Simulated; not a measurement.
# Charge states of H_i in MgO

An H interstitial, placed behind an O atom, on its antibonding side (H_i) in MgO (Fm3̄m), in a supercell of 54 atoms. The energies are r²SCAN results of an electronic-structure code. Formation energies are given with chemical potentials of the pure elements. The solid line is the lowest formation energy, dotted lines continue each charge state, and the slope is the charge.

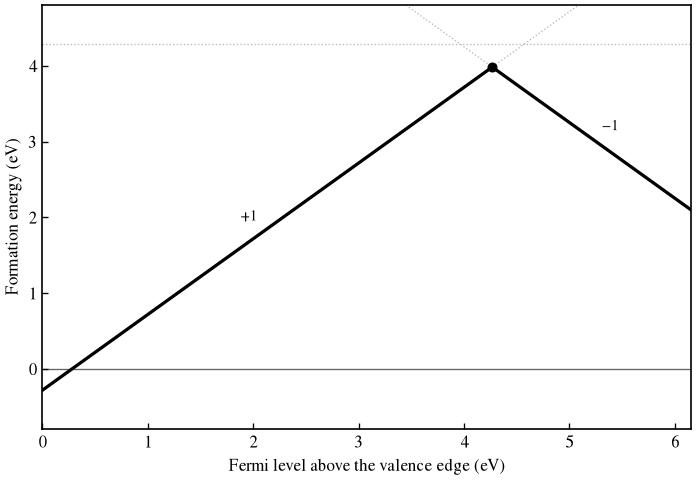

As the Fermi level rises through the gap, the lowest state goes +1 → −1. The transition level is ε(+1/−1) = 4.27 eV above the valence edge. 0 is never the lowest state: the defect goes from +1 straight to −1, which is called negative-U behaviour. The formation energy is negative below about 0.3 eV; the crystal would take up the defect until the Fermi level leaves that range.

| charge state | formation energy at the valence edge (eV) | at the conduction edge (eV) |
| --- | --- | --- |
| +1 | −0.28 | 5.87 |
| 0 | 4.29 | 4.29 |
| −1 | 8.25 | 2.10 |

Charge states from +1 to −1 were run. Only this site was run; in some charge states another one may be lower. Charged states carry corrections for the periodic images and the potential's zero, of up to 0.32 eV. The gap is 6.15 eV in r²SCAN, as a rule still less than the measured one. The chemical potential of H is that of the pure element; where a compound with the host's elements holds it more firmly, the true limit is lower, which raises all these energies alike and leaves the levels alone.

Unless a measurement is named, the values are calculated.

Measured cost of this study's runs, whether or not they are used above, all on 4 threads of Arm Neoverse V1, shared host:

| run | level | formula | atoms | charge | k-mesh | cutoff | runs | wall time |
| --- | --- | --- | --- | --- | --- | --- | --- | --- |
| relaxation of atoms | r2SCAN | Mg27HO27 | 55 | -1 | 1×1×1 | 500 eV | 1 | 2.8 min |
| relaxation of atoms | r2SCAN, spin-polarised | Mg27HO27 | 55 | 0 | 1×1×1 | 500 eV | 1 | 5.7 min |
| relaxation of atoms | r2SCAN | Mg27HO27 | 55 | +1 | 1×1×1 | 500 eV | 1 | 98 s |
| SCF and bands | r2SCAN | MgO | 2 | 0 | 3×3×3 | 500 eV | 1 | 0.9 s |
| SCF, from a saved state | r2SCAN | Mg27HO27 | 55 | -1 | 2×2×2 | 500 eV | 1 | 61 s |
| SCF, from a saved state | r2SCAN, spin-polarised | Mg27HO27 | 55 | 0 | 2×2×2 | 500 eV | 2 | 2.6 to 2.9 min each |
| SCF and fields at the nuclei, from a saved state | r2SCAN, spin-polarised | Mg27HO27 | 55 | 0 | 2×2×2 | 500 eV | 1 | 2.6 min |
| SCF, from a saved state | r2SCAN | Mg27HO27 | 55 | +1 | 2×2×2 | 500 eV | 1 | 59 s |
| SCF and bands | r2SCAN | MgO | 2 | 0 | 6×6×6 | 500 eV | 1 | 1.1 s |
| place-levels (post-processing) | r2SCAN | Mg27HO27 | 55 | 0 | – | – | 1 | 0.32 s |

Each time is that of one step. Some steps read the files of earlier runs, which need not all be listed here.
